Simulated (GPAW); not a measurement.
# A GW run on KF (Carobbiite) in GPAW, with inputs changed

Aim: change inputs of a GW run on KF (Carobbiite) and see what moves.

Main program and level: GPAW 26.7.0; PBE and many-body steps on it, plane waves.

## 1. Starting point

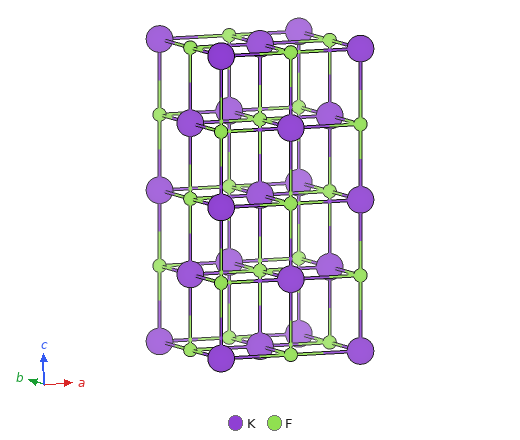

The cell as given, slightly off an axis (potassium purple, fluorine green). 1×1×2 cells are drawn. This picture shows the conventional cell, with its axes. Some periodic images of atoms are drawn too.

Coordinates:

```cif
data_structure
_symmetry_space_group_name_H-M 'Fm-3m'
_symmetry_Int_Tables_number 225
_cell_length_a 5.3437
_cell_length_b 5.3437
_cell_length_c 5.3437
_cell_angle_alpha 90.000
_cell_angle_beta 90.000
_cell_angle_gamma 90.000
_cell_volume 152.59
loop_
_atom_site_label
_atom_site_type_symbol
_atom_site_symmetry_multiplicity
_atom_site_Wyckoff_symbol
_atom_site_fract_x
_atom_site_fract_y
_atom_site_fract_z
_atom_site_occupancy
K1 K 4 a 0.00000 0.00000 0.00000 1
F1 F 4 b 0.50000 0.00000 0.00000 1
```

The cell and positions come from the Crystallography Open Database and are kept as given unless a step says otherwise.

## 2. Base

This step: GPAW 26.7.0; G0W0 on PBE, plane waves, PAW.

G0W0 replaces the xc potential by the self-energy, built once from these orbitals. Only a window of levels is corrected, while the sums run over the empty bands that the input names.

run.py

```python
import json
import numpy as np
from gpaw.mpi import world
from gpaw.response.g0w0 import G0W0

gw = G0W0('full.gpw',
    filename='gw',
    kpts=[0],
    bands=(6, 10),
    ecut=60,
    nbands=40,
    integrate_gamma='WS',
    ppa=True)
gw.calculate()
res = {mode: {k: v for k, v in r.items() if k != 'sigma_eskwn'}
       for mode, r in gw.all_results.items()}

if world.rank == 0:
    with open('result.json', 'w') as f:
        json.dump(res, f, default=lambda x: x.tolist())
```

The run is started by

```bash
$ mpirun -n 4 gpaw python run.py
```

Numbers of over 12 decimals in the logs are rounded to 6 here.

Log:

```text
Using integrator: PointIntegrator
FrequencyGridDescriptor(from 0.000+0.000j to 0.000+27.211j eV, 2 points)
Nonperiodic BCs:  [False False False]
Using integrator: PointIntegrator
FrequencyGridDescriptor(from 0.000+0.000j to 0.000+27.211j eV, 2 points)
Nonperiodic BCs:  [False False False]
  ___  _ _ _
 |   || | | |
 | | || | | |
 |__ ||_____|
 |___|

BZ k-points: Symmetries present (total): 48

  [... matrices ...]
216 k-points: 6 x 6 x 6 Monkhorst-Pack grid + [1/12,1/12,1/12]
16 k-points in the irreducible part of the Brillouin zone
       k-points in crystal coordinates                weights
   0:     0.00000000    0.00000000    0.00000000          1/216
   1:     0.16666667    0.16666667    0.00000000          6/216
   2:     0.16666667    0.16666667    0.16666667          8/216
   3:     0.33333333    0.16666667    0.16666667         12/216
   4:     0.33333333    0.33333333   -0.33333333         12/216
   5:     0.33333333    0.33333333    0.00000000          6/216
   6:     0.33333333    0.33333333    0.16666667         24/216
   7:     0.33333333    0.33333333    0.33333333          8/216
   8:     0.50000000    0.33333333   -0.33333333         24/216
   9:     0.50000000    0.33333333   -0.16666667         12/216
          ...
  15:     0.50000000    0.50000000    0.50000000          4/216

Distributing spins, k-points and bands (1 x 1 x 4) over 4 processes
Number of blocks: 1

Quasi particle states:
k-points (IBZ indices): [0]
Band range: (6, 10)
  [... matrices ...]
Computational parameters:
Plane wave cut-off: 60 eV
Number of bands: 40
Coulomb cutoff: None
Broadening: 0.1 eV

fxc modes: GW
Kernel: RPA
Using Godby-Needs plasmon-pole approximation:
  Fitting energy: i*E0, E0 = 1.000 Hartree
Summing all q:

Calculating screened Coulomb potential
No Coulomb truncation
FrequencyGridDescriptor(from 0.000+0.000j to 0.000+27.211j eV, 2 points)
Removing empty qpoint cache files...

Calculating chi0 body with:
    Ground state adapter containing:
    Number of spins: 1
    Number of kpoints: 216
    Number of irreducible kpoints: 16
    Number of completely occupied states: 8
    Number of partially occupied states: 8
    Occupied states memory: 1.6875 M / cpu

    Linear response parametrization:
    q_c: [1.3877787807814457e-17, 1.3877787807814457e-17, 1.3877787807814457e-17]
    Number of frequency points: 2
    Planewave cutoff: 60.0
    Number of bands: 40
    Number of planewaves: 51
    Broadening (eta): 1e-06
    comm.size: 4
    kncomm.size: 4
    blockcomm.size: 1

    Memory estimate of potentially large arrays:
        chi0_wGG: 0.079376 M / cpu
Integrating chi0 body.

Symmetries of q_c:
    Direct symmetries (Uq -> q): 48
    Indirect symmetries (TUq -> q): 0
In total 48 allowed symmetries.

  [... matrices ...]
16 groups of equivalent kpoints. 92.592593% reduction.

Integral kind: response function
Integrating chi0 head and wings.

Symmetries of q_c:
    Direct symmetries (Uq -> q): 48
    Indirect symmetries (TUq -> q): 0
In total 48 allowed symmetries.

  [... matrices ...]
16 groups of equivalent kpoints. 92.592593% reduction.

Integral kind: response function wings

Calculating chi0 body with:
    Ground state adapter containing:
    Number of spins: 1
    Number of kpoints: 216
    Number of irreducible kpoints: 16
    Number of completely occupied states: 8
    Number of partially occupied states: 8
[... the further q-points ...]

Results:
f:      Occupation numbers
eps:     KS-eigenvalues [eV]
vxc:     KS vxc [eV]
exx:     Exact exchange [eV]
sigma:   Self-energies [eV]
dsigma:  Self-energy derivatives
Z:       Renormalization factors
qp:      QP-energies [eV]

k-point 0 (0): (0.000, 0.000, 0.000)                GW
band       f     eps     vxc     exx   sigma  dsigma       Z      qp
                                                                   GW
   6   1.000  -0.351 -23.011 -30.632   4.703  -0.219   0.820  -2.744
   7   1.000  -0.351 -23.011 -30.632   4.703  -0.219   0.820  -2.744
   8   0.000   5.830  -8.812  -4.829  -2.708  -0.107   0.903   6.982
   9   0.000  10.304 -11.318  -5.387  -2.730  -0.116   0.896  13.173
```

Elapsed: 48 s, on 4 MPI ranks of Intel Xeon Platinum 8259CL at 2.50GHz (Skylake/Cascade Lake), shared host; peak memory 1.3 GiB; 3.2 min of CPU time.

This step gave:

```
G0W0 gap on the points computed              : 9.726 eV
least direct G0W0 gap on the computed points : 9.726 eV
Z at the valence top                         : 0.8200
Z at the conduction bottom                   : 0.9033
starting gap on the mesh                     : 6.182 eV
k of the valence top                         : 0, 0, 0
k of the conduction bottom                   : 0, 0, 0
```

The gap on the mesh goes from 6.18 eV to 9.73 eV, a correction of +3.54 eV.

## 3. Fit frequency of the plasmon pole

Edit run.py of step 2 so:

```diff
@@ -9,6 +9,7 @@
     bands=(6, 10),
-    ecut=60,
-    nbands=40,
+    ecut=80,
+    nbands=61,
     integrate_gamma='WS',
-    ppa=True)
+    ppa=True,
+    E0=10.0)
 gw.calculate()
```

The run is started by

```bash
$ mpirun -n 4 gpaw python run.py
```

Log:

```text
Using integrator: PointIntegrator
FrequencyGridDescriptor(from 0.000+0.000j to 0.000+10.000j eV, 2 points)
Nonperiodic BCs:  [False False False]
Using integrator: PointIntegrator
FrequencyGridDescriptor(from 0.000+0.000j to 0.000+10.000j eV, 2 points)
Nonperiodic BCs:  [False False False]
  ___  _ _ _
 |   || | | |
 | | || | | |
 |__ ||_____|
 |___|

BZ k-points: Symmetries present (total): 48

  [... matrices ...]
216 k-points: 6 x 6 x 6 Monkhorst-Pack grid + [1/12,1/12,1/12]
16 k-points in the irreducible part of the Brillouin zone
       k-points in crystal coordinates                weights
   0:     0.00000000    0.00000000    0.00000000          1/216
   1:     0.16666667    0.16666667    0.00000000          6/216
   2:     0.16666667    0.16666667    0.16666667          8/216
[...]
9:     0.50000000    0.33333333   -0.16666667         12/216
          ...
  15:     0.50000000    0.50000000    0.50000000          4/216

Distributing spins, k-points and bands (1 x 1 x 4) over 4 processes
Number of blocks: 1

Quasi particle states:
k-points (IBZ indices): [0]
Band range: (6, 10)
  [... matrices ...]
Computational parameters:
Plane wave cut-off: 80 eV
Number of bands: 61
Coulomb cutoff: None
Broadening: 0.1 eV

fxc modes: GW
Kernel: RPA
Using Godby-Needs plasmon-pole approximation:
  Fitting energy: i*E0, E0 = 0.367 Hartree
Summing all q:

Calculating screened Coulomb potential
No Coulomb truncation
FrequencyGridDescriptor(from 0.000+0.000j to 0.000+10.000j eV, 2 points)
Removing empty qpoint cache files...

Calculating chi0 body with:
    Ground state adapter containing:
    Number of spins: 1
    Number of kpoints: 216
    Number of irreducible kpoints: 16
    Number of completely occupied states: 8
    Number of partially occupied states: 8
    Occupied states memory: 1.6875 M / cpu

    Linear response parametrization:
    q_c: [1.3877787807814457e-17, 1.3877787807814457e-17, 1.3877787807814457e-17]
    Number of frequency points: 2
    Planewave cutoff: 80.0
    Number of bands: 61
    Number of planewaves: 59
    Broadening (eta): 1e-06
    comm.size: 4
    kncomm.size: 4
    blockcomm.size: 1

    Memory estimate of potentially large arrays:
        chi0_wGG: 0.106232 M / cpu
Integrating chi0 body.

Symmetries of q_c:
    Direct symmetries (Uq -> q): 48
    Indirect symmetries (TUq -> q): 0
In total 48 allowed symmetries.

  [... matrices ...]
16 groups of equivalent kpoints. 92.592593% reduction.

Integral kind: response function
Integrating chi0 head and wings.

Symmetries of q_c:
    Direct symmetries (Uq -> q): 48
    Indirect symmetries (TUq -> q): 0
In total 48 allowed symmetries.

  [... matrices ...]
16 groups of equivalent kpoints. 92.592593% reduction.

Integral kind: response function wings

Calculating chi0 body with:
    Ground state adapter containing:
    Number of spins: 1
    Number of kpoints: 216
    Number of irreducible kpoints: 16
    Number of completely occupied states: 8
    Number of partially occupied states: 8
[... the further q-points ...]

Results:
f:      Occupation numbers
eps:     KS-eigenvalues [eV]
vxc:     KS vxc [eV]
exx:     Exact exchange [eV]
sigma:   Self-energies [eV]
dsigma:  Self-energy derivatives
Z:       Renormalization factors
qp:      QP-energies [eV]

k-point 0 (0): (0.000, 0.000, 0.000)                GW
band       f     eps     vxc     exx   sigma  dsigma       Z      qp
                                                                   GW
   6   1.000  -0.351 -23.011 -30.632   4.819  -0.263   0.792  -2.570
   7   1.000  -0.351 -23.011 -30.632   4.819  -0.263   0.792  -2.570
   8   0.000   5.830  -8.812  -4.829  -2.724  -0.125   0.889   6.949
   9   0.000  10.304 -11.318  -5.387  -2.844  -0.132   0.884  13.032
```

The job ended after 73 s (4 MPI ranks; peak memory 1.5 GiB).

This step gave:

| Quantity | Value |
| --- | --- |
| G0W0 gap on the points computed | 9.520 eV |
| least direct G0W0 gap on the computed points | 9.520 eV |
| Z at the valence top | 0.7920 |
| Z at the conduction bottom | 0.8892 |
| starting gap on the mesh | 6.182 eV |
| k of the valence top | 0, 0, 0 |
| k of the conduction bottom | 0, 0, 0 |

Against G0W0 in GPAW (6×6×6 mesh, 40 bands, screening to 60 eV, Godby-Needs plasmon pole), the gap moves by −0.206 eV.

## 4. Bands and relbands together

Edit run.py of step 3 so:

```diff
@@ -13,3 +13,3 @@
     ppa=True,
-    E0=10.0)
+    relbands=(-1, 1))
 gw.calculate()
```

The run is started by

```bash
$ mpirun -n 4 gpaw python run.py
```

Log:

```text
Using integrator: PointIntegrator
FrequencyGridDescriptor(from 0.000+0.000j to 0.000+27.211j eV, 2 points)
Nonperiodic BCs:  [False False False]
Using integrator: PointIntegrator
FrequencyGridDescriptor(from 0.000+0.000j to 0.000+27.211j eV, 2 points)
Nonperiodic BCs:  [False False False]

--- the script ended with ---
ValueError: Use bands or relbands!
```

Elapsed: 14 s, on 4 MPI ranks; peak memory 0.58 GiB.

The run stopped with an error after 14 s.

The program's words: ValueError: Use bands or relbands!

The fault put into this input: bands and relbands together.

## 5. The runs together

Times are wall times on 4 MPI ranks of Intel Xeon Platinum 8259CL at 2.50GHz (Skylake/Cascade Lake), shared host, good to a factor of about two.

| run | mesh | bands | screening cutoff (eV) | DFT gap (eV) | gap on the mesh (eV) | direct (eV) | time |
| --- | --- | --- | --- | --- | --- | --- | --- |
| base | 6×6×6 | 40 | 60 | 6.182 | 9.726 | 9.726 | 48 s |
| fit frequency of the plasmon pole | 6×6×6 | 61 | 80 | 6.182 | 9.520 | 9.520 | 73 s |

## 6. Results

| Property | Result |
| --- | --- |
| base | 9.726 eV |
| fit frequency of the plasmon pole | 9.520 eV |
| known limits | not at the basis limit |

What this shows: Fit frequency of the plasmon pole: −0.206 eV against base (keys changed: ecut_chi, nbands and E0; the shift is their joint effect). Bands and cutoff are finite, so the gap is not at the basis limit. The miss can reach some tenths of an eV and take either sign; the mesh is an error of its own. These stock PAW sets were not made for GW. In the G0W0 runs levels were corrected at 1 k point alone, so a gap called «on the mesh» is the least over those, and an edge elsewhere would be missed.

[Paths, hosts, dates, memory and timing lines, banners, echoed tables and standing remarks are left out of the program output.]

[Logs are printed without paths, hosts, clocks, repeated set-up lines and the standing remarks that a program may print on its own settings, such as how far it seeks lower states.]

[Runs of the session that timed out or met a known fault of the program may be left out.]

[Hosts, paths, dates, database ids (printed as entryN), source tags and the programs' standing remarks are cut or masked in the printed files.]
